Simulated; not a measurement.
# Migration path: V_N in Al₃GaN₄

An N vacancy in Al₃GaN₄ (Pm), in a supercell of 96 atoms. A path for an N atom between two relaxed sites was found by the nudged elastic band method with five images, the highest of which climbs to the saddle (PBEsol). Points are images; the line only guides the eye.

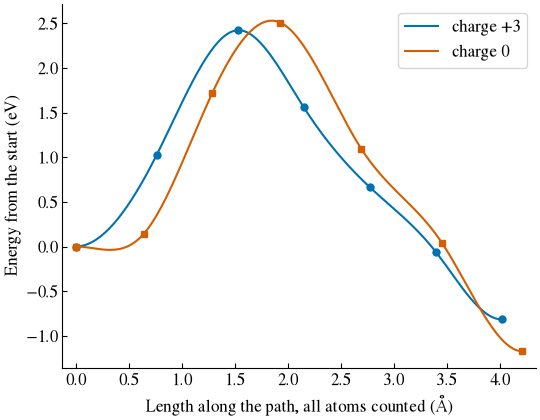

The hop is easiest in charge state +3 and hardest in 0. The barrier in charge state +3 is 2.42 eV forwards and 3.24 eV back; the end lies 0.82 eV below the start. At the highest image the moving N atom is 1.75 Å from its nearest neighbour, an Al atom, against 1.83 Å at the start. The barrier in charge state 0 is 2.51 eV forwards and 3.68 eV back; the end lies 1.17 eV below the start. With an assumed attempt frequency of 10¹³ per second, that means practically no hops at 600 K in charge state +3. Charged cells stand in a uniform background. The host's structure is taken as given; whether Al₃GaN₄ has it at room conditions isn't tested.

Values given without a source come from calculations.

Run times and hardware (nudged elastic band, Al36Ga12N47, 95 atoms, k-mesh 1×1×1, cutoff 420 eV), all on 1 × NVIDIA GB200 (shared by up to 2 runs) with 32 threads of Arm Neoverse V2, shared host:

| level | charge | wall time |
| --- | --- | --- |
| PBEsol | +3 | 22 s |
| PBEsol, spin-polarised | 0 | 47 s |
